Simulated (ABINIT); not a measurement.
**Positron calculation of Rb (part 1 of 2)**

Rb (Pnma, 4 atoms in the cell), computed with Kohn-Sham DFT of a periodic cell, LDA, JTH PAW LDA v2.0, no spin polarisation (ABINIT 10.8.3).

The structure derives from an entry of the Crystallography Open Database.

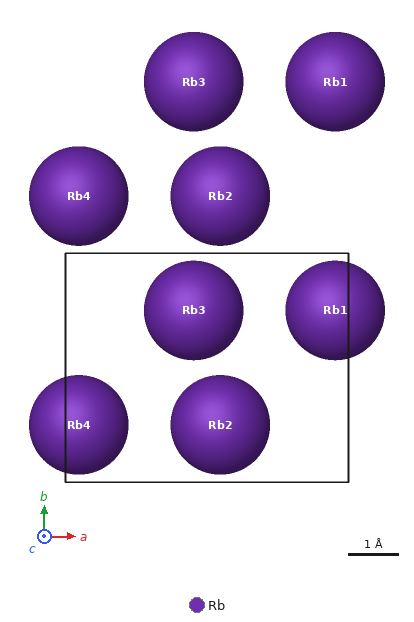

Fig. 1: The structure as given in the input (spheres-only view of the cell of the calculation, repeated 1 × 2 × 1, along the c axis; atoms are numbered from 1 in the order of the input). An atom can appear more than once, as a periodic image.

## Input
```
# Datasets
ndtset 2

# Pseudopotentials
pp_dirpath "./"
pseudos "Rb.LDA_PW-JTH.xml"

# Structure
acell 3*1.0
rprim
    10.8470279554     0.0000000000     0.0000000000
     0.0000000000     8.7683292183     0.0000000000
     0.0000000000     0.0000000000    23.3948094229
ntypat 1
znucl 37
natom 4
typat 1 1 1 1
chkprim 0
chksymtnons 0
tolsym 1.0e-6
xred
   0.9530000000            3/4   0.1070000000
   0.5470000000            1/4   0.6070000000
   0.4530000000            3/4   0.3930000000
   0.0470000000            1/4   0.8930000000

# Plane-wave basis
ecut 326.536635 eV
pawecutdg 24.0

# Exchange and correlation
ixc 7

# SCF cycle
nstep 80

# Output
iomode 3
prteig 0
prtebands 0
prtwf 0

# Dataset 1: electrons
kptopt1 1
ngkpt1 4 4 2
nshiftk1 1
shiftk1 0.0 0.0 0.0
nband1 22
occopt1 6
tsmear1 0.00367493
tolvrs1 1.0e-10
prtden1 1

# Dataset 2: positron in the electrons' density
positron2 1
ixcpositron2 3
getden2 1
kptopt2 0
nkpt2 1
kpt2 0.0 0.0 0.0
nband2 1
occopt2 2
occ2 1.0
posocc2 1.0
toldfe2 1.0e-7
nline2 10
nnsclo2 2
optforces2 0
optstress2 0
prtden2 0
```

Machine: 1 thread of Arm Neoverse V1, 24 GiB of memory available, shared host.

Launched with:
```bash
abinit run.abi > log 2>&1
```

## The program's output
```
.Version 10.8.3 of ABINIT
 DATASET    1 : space group Pn m a (# 62); Bravais oP (primitive ortho.)
================================================================================
 Values of the parameters that define the memory need for DATASET  1.
     intxc =       0    ionmov =       0      iscf =      17    lmnmax =      13
     lnmax =       5     mgfft =      75  mpssoang =       3    mqgrid =    5160
     natom =       4  nloc_mem =       2    nspden =       1   nspinor =       1
    nsppol =       1      nsym =       8    n1xccc =       1    ntypat =       1
    occopt =       6   xclevel =       1
       mpw =        4440          nfft =       81000          nkpt =          18
 PAW method is used; the additional fine FFT grid is defined by:
   mgfftf=       108    nfftf =    207360
================================================================================
================================================================================

 DATASET    2 : space group Pn m a (# 62); Bravais oP (primitive ortho.)
================================================================================
 Values of the parameters that define the memory need for DATASET  2.
     intxc =       0    ionmov =       0      iscf =      17    lmnmax =      13
     lnmax =       5     mgfft =      75  mpssoang =       3    mqgrid =    5160
     natom =       4  nloc_mem =       2    nspden =       1   nspinor =       1
    nsppol =       1      nsym =       8    n1xccc =       1    ntypat =       1
    occopt =       2   xclevel =       1
       mpw =        2209          nfft =       81000          nkpt =           1
 PAW method is used; the additional fine FFT grid is defined by:
   mgfftf=       108    nfftf =    207360
================================================================================
================================================================================

--------------------------------------------------------------------------------
------------- Echo of variables that govern the present computation ------------
--------------------------------------------------------------------------------
 -outvars: echo values of preprocessed input variables --------
            acell      1.0000000000E+00  1.0000000000E+00  1.0000000000E+00 Bohr
              amu      8.54678000E+01
          chkprim           0
      chksymtnons           0
             ecut      1.20000000E+01 Hartree
           getden1          0
           getden2          1
              ixc           7
      ixcpositron1          1
      ixcpositron2          3
           jdtset        1    2
           kptopt1          1
           kptopt2          0
         kptrlatt        4    0    0      0    4    0      0    0    2
          kptrlen1     3.50733169E+01
          kptrlen2     3.00000000E+01
            natom           4
            nband1         22
            nband2          1
           ndtset           2
            ngfft          36      30      75
          ngfftdg          48      40     108
             nkpt1         18
             nkpt2          1
            nline1          4
            nline2         10
           nnsclo1          0
           nnsclo2          2
            nstep          80
             nsym           8
           ntypat           1
           occopt1          6
           occopt2          2
        optforces1          2
        optforces2          0
        optstress1          1
        optstress2          0
        pawecutdg      2.40000000E+01 Hartree
         positron1          0
         positron2          1
           prtden1          1
           prtden2          0
        prtebands           0
           prteig           0
            prtwf           0
            rprim      1.0847027955E+01  0.0000000000E+00  0.0000000000E+00
                       0.0000000000E+00  8.7683292183E+00  0.0000000000E+00
                       0.0000000000E+00  0.0000000000E+00  2.3394809423E+01
           shiftk1     0.00000000E+00  0.00000000E+00  0.00000000E+00
           shiftk2     5.00000000E-01  5.00000000E-01  5.00000000E-01
          spgroup          62
           toldfe1     0.00000000E+00 Hartree
           toldfe2     1.00000000E-07 Hartree
           tolsym      1.00000000E-06
           tolvrs1     1.00000000E-10
           tolvrs2     0.00000000E+00
           tsmear1     3.67493000E-03 Hartree
           tsmear2     1.00000000E-02 Hartree
            typat      1  1  1  1
           useylm           1
           xangst      5.4702199963E+00  3.4799999977E+00  1.3246599991E+00
                       3.1397799979E+00  1.1599999992E+00  7.5146599949E+00
                       2.6002199982E+00  3.4799999977E+00  4.8653399967E+00
                       2.6977999982E-01  1.1599999992E+00  1.1055339993E+01
            xcart      1.0337217641E+01  6.5762469137E+00  2.5032446083E+00
                       5.9333242916E+00  2.1920823046E+00  1.4200649320E+01
                       4.9137036638E+00  6.5762469137E+00  9.1941601032E+00
                       5.0981031390E-01  2.1920823046E+00  2.0891564815E+01
             xred      9.5300000000E-01  7.5000000000E-01  1.0700000000E-01
                       5.4700000000E-01  2.5000000000E-01  6.0700000000E-01
                       4.5300000000E-01  7.5000000000E-01  3.9300000000E-01
                       4.7000000000E-02  2.5000000000E-01  8.9300000000E-01
            znucl       37.00000

================================================================================

 chkinp: Checking input parameters for consistency, jdtset=   1.

 chkinp: Checking input parameters for consistency, jdtset=   2.

================================================================================
== DATASET  1 ==================================================================

--- !DatasetInfo
iteration_state: {dtset: 1, }
dimensions: {natom: 4, nkpt: 18, mband: 22, nsppol: 1, nspinor: 1, nspden: 1, mpw: 4440, }
cutoff_energies: {ecut:  12.0, pawecutdg:  24.0, }
electrons: {nelect:   3.60000000E+01, charge:   0.00000000E+00, occopt:   6.00000000E+00, tsmear:   3.67493000E-03, }
meta: {optdriver: 0, ionmov: 0, optcell: 0, iscf: 17, paral_kgb: 0, }
...

 Exchange-correlation functional for the present dataset will be:
  LDA: Perdew-Wang 92 LSD fit to Ceperley-Alder data - ixc=7
  J.P.Perdew and Y.Wang, PRB 45, 13244 (1992)

 Real(R)+Recip(G) space primitive vectors, cartesian coordinates (Bohr,Bohr^-1):
 R(1)= 10.8470280  0.0000000  0.0000000  G(1)=  0.0921912  0.0000000  0.0000000
 R(2)=  0.0000000  8.7683292  0.0000000  G(2)=  0.0000000  0.1140468  0.0000000
 R(3)=  0.0000000  0.0000000 23.3948094  G(3)=  0.0000000  0.0000000  0.0427445
 Unit cell volume ucvol=  2.2250876E+03 bohr^3
 Angles (23,13,12)=  9.00000000E+01  9.00000000E+01  9.00000000E+01 degrees

 Coarse grid specifications (used for wave-functions):

 getcut: wavevector=  0.0000  0.0000  0.0000  ngfft=  36  30  75
         ecut(hartree)=     12.000   => boxcut(ratio)=   2.02841

 Fine grid specifications (used for densities):

 getcut: wavevector=  0.0000  0.0000  0.0000  ngfft=  48  40 108
         ecut(hartree)=     24.000   => boxcut(ratio)=   2.00660

--- Pseudopotential description ------------------------------------------------
- pspini: atom type   1  psp file is ./Rb.LDA_PW-JTH.xml
 Pseudopotential format is: paw10
 basis_size (lnmax)=  5 (lmn_size= 13), orbitals=   0   0   1   1   2
 Spheres core radius: rc_sph= 2.31324876
 Shapefunction is BESSEL type: shapef(r,l)=aa(1,l)*jl(q(1,l)*r)+aa(2,l)*jl(q(2,l)*r)
 Radius for shape functions =  1.75956284
 Compensation charge density is not taken into account in XC energy/potential

   7.14100494E+03                                ecore*ucvol(ha*bohr**3)
--------------------------------------------------------------------------------

================================================================================

--- !BeginCycle
iteration_state: {dtset: 1, }
solver: {iscf: 17, nstep: 80, nline: 4, wfoptalg: 10, }
tolerances: {tolvrs: 1.00E-10, }
...

     iter   Etot(hartree)      deltaE(h)  residm     nres2
 ETOT  1  -97.819765400145    -9.782E+01 3.749E-02 1.541E-01
 ETOT  2  -97.913922696114    -9.416E-02 6.736E-03 7.124E-02
 ETOT  3  -97.913278311102     6.444E-04 9.687E-04 2.104E-02
 ETOT  4  -97.913070269579     2.080E-04 3.716E-04 1.658E-03
 ETOT  5  -97.913057590546     1.268E-05 2.426E-04 3.092E-04
 ETOT  6  -97.913053576652     4.014E-06 1.071E-04 1.692E-05
 ETOT  7  -97.913053782835    -2.062E-07 4.443E-05 4.938E-06
 ETOT  8  -97.913053838977    -5.614E-08 3.286E-05 3.395E-07
 ETOT  9  -97.913053842565    -3.588E-09 1.308E-05 3.437E-08
 ETOT 10  -97.913053843302    -7.373E-10 1.099E-05 6.054E-09
 ETOT 11  -97.913053843283     1.978E-11 4.795E-06 1.282E-09
 ETOT 12  -97.913053843274     8.356E-12 3.456E-06 2.604E-10
 ETOT 13  -97.913053843271     2.927E-12 1.729E-06 7.774E-11

 At SCF step   13       nres2   =  7.77E-11 < tolvrs=  1.00E-10 =>converged.

 Cartesian components of stress tensor (hartree/bohr^3)
  sigma(1 1)=  2.41627757E-05  sigma(3 2)=  0.00000000E+00
  sigma(2 2)= -3.85574653E-05  sigma(3 1)=  0.00000000E+00
  sigma(3 3)= -5.06708527E-05  sigma(2 1)=  0.00000000E+00

--- !ResultsGS
iteration_state: {dtset: 1, }
comment   : Summary of ground state results
lattice_vectors:
- [ 10.8470280,   0.0000000,   0.0000000, ]
- [  0.0000000,   8.7683292,   0.0000000, ]
- [  0.0000000,   0.0000000,  23.3948094, ]
lattice_lengths: [  10.84703,    8.76833,   23.39481, ]
lattice_angles: [ 90.000,  90.000,  90.000, ] # degrees, (23, 13, 12)
lattice_volume:   2.2250876E+03
convergence: {deltae:  2.927E-12, res2:  7.774E-11, residm:  1.729E-06, diffor: null, }
etotal    :  -9.79130538E+01
entropy   :   0.00000000E+00
fermie    :  -4.03438019E-03
cartesian_stress_tensor: # hartree/bohr^3
- [  2.41627757E-05,   0.00000000E+00,   0.00000000E+00, ]
- [  0.00000000E+00,  -3.85574653E-05,   0.00000000E+00, ]
- [  0.00000000E+00,   0.00000000E+00,  -5.06708527E-05, ]
pressure_GPa:   6.3810E-01
xred      :
- [  9.5300E-01,   7.5000E-01,   1.0700E-01, Rb]
- [  5.4700E-01,   2.5000E-01,   6.0700E-01, Rb]
- [  4.5300E-01,   7.5000E-01,   3.9300E-01, Rb]
- [  4.7000E-02,   2.5000E-01,   8.9300E-01, Rb]
cartesian_forces: # hartree/bohr
- [ -3.35399842E-03,   1.25953901E-30,   1.30127061E-02, ]
- [  3.35399842E-03,  -1.61940729E-30,   1.30127061E-02, ]
- [ -3.35399842E-03,   1.25953901E-30,  -1.30127061E-02, ]
- [  3.35399842E-03,  -8.99670719E-31,  -1.30127061E-02, ]
force_length_stats: {min:   1.34379993E-02, max:   1.34379993E-02, mean:   1.34379993E-02, }
...

 Integrated electronic density in atomic spheres:
 ------------------------------------------------
 Atom  Sphere_radius  Integrated_density
    1        2.31325          6.86637299
    2        2.31325          6.86637299
    3        2.31325          6.86637299
    4        2.31325          6.86637299

================================================================================

 ----iterations are completed or convergence reached----

 Mean square residual over all n,k,spin=   10.338E-09; max=  17.294E-07
 reduced coordinates (array xred) for    4 atoms
       0.953000000000      0.750000000000      0.107000000000
       0.547000000000      0.250000000000      0.607000000000
       0.453000000000      0.750000000000      0.393000000000
       0.047000000000      0.250000000000      0.893000000000
 rms dE/dt=  1.7701E-01; max dE/dt=  3.0443E-01; dE/dt below (all hartree)
    1       0.036380914595     -0.000000000000     -0.304429778856
    2      -0.036380914595      0.000000000000     -0.304429778856
    3       0.036380914595     -0.000000000000      0.304429778856
    4      -0.036380914595      0.000000000000      0.304429778856

 cartesian coordinates (angstrom) at end:
    1      5.47021999631319     3.47999999765358     1.32465999910320
    2      3.13977999788385     1.15999999921786     7.51465999491256
    3      2.60021999824751     3.47999999765358     4.86533999670615
    4      0.26977999981817     1.15999999921786    11.05533999251551

 cartesian forces (hartree/bohr) at end:
    1     -0.00335399841732     0.00000000000000     0.01301270608164
    2      0.00335399841732    -0.00000000000000     0.01301270608164
    3     -0.00335399841732     0.00000000000000    -0.01301270608164
    4      0.00335399841732    -0.00000000000000    -0.01301270608164
 frms,max,avg= 7.7584325E-03 1.3012706E-02   0.000E+00  0.000E+00  0.000E+00 h/b
```

Run time: the ABINIT run behind this (4 atoms in its input) took 57 s (wall time) on one thread of Arm Neoverse V1. The machine was shared with other jobs.
